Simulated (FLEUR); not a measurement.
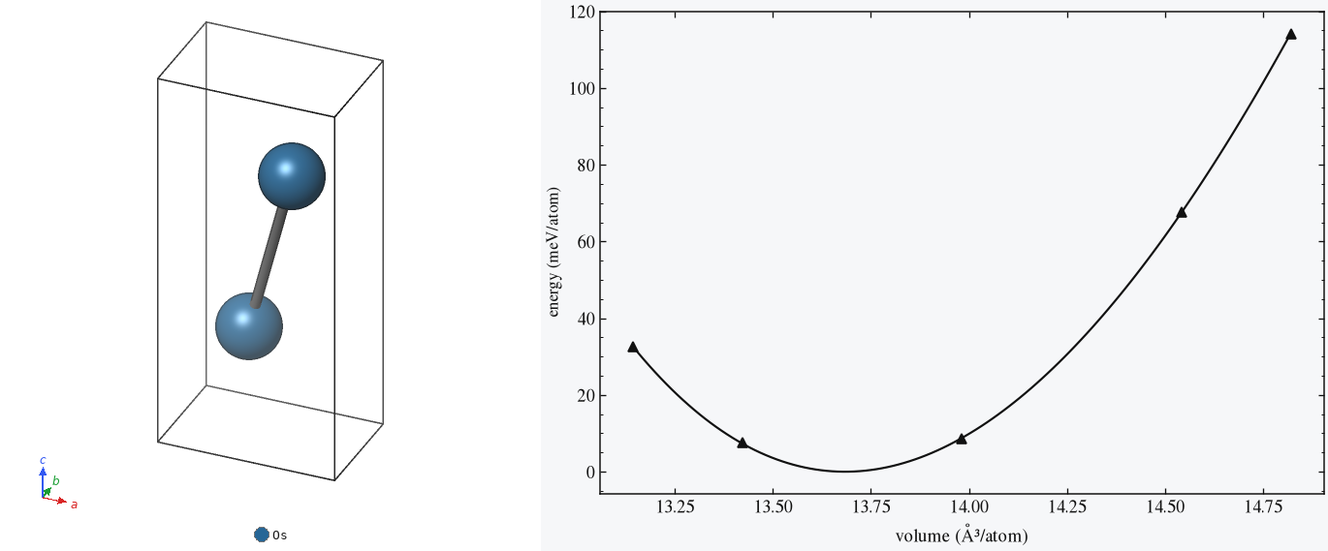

The figure shows the energy against volume for Os, space group P6_3/mmc (No. 194). The conventional cell is drawn beside the plot.

Cell as given: a = 2.734 Å, b = 2.734 Å, c = 4.320 Å, α = 90.00°, β = 90.00°, γ = 120.00°; 2 atoms.

Method: all-electron LAPW DFT, no spin polarisation; energies at scaled volumes of the given cell, shape and fractions fixed, counted from the fit's minimum, third-order Birch-Murnaghan fit (FLEUR MaX-R8.1 (patched build s14)). Level: LDA.

- k mesh: 11×11×6
- occupations: Fermi–Dirac
- smearing width: 0.05 eV
- potentials: all electron
- program settings: basis FLAPW, kmax 3.8 1/bohr

Give the values behind the plot as a table.

```
volume (Å³/atom)  energy (meV/atom)
           13.14                 33
           13.42                  8
           13.98                  8
           14.54                 68
           14.82                114
```

Limits of the calculation: shape and atomic fractions are frozen while scaling, which makes layered, chain and framework solids too stiff.
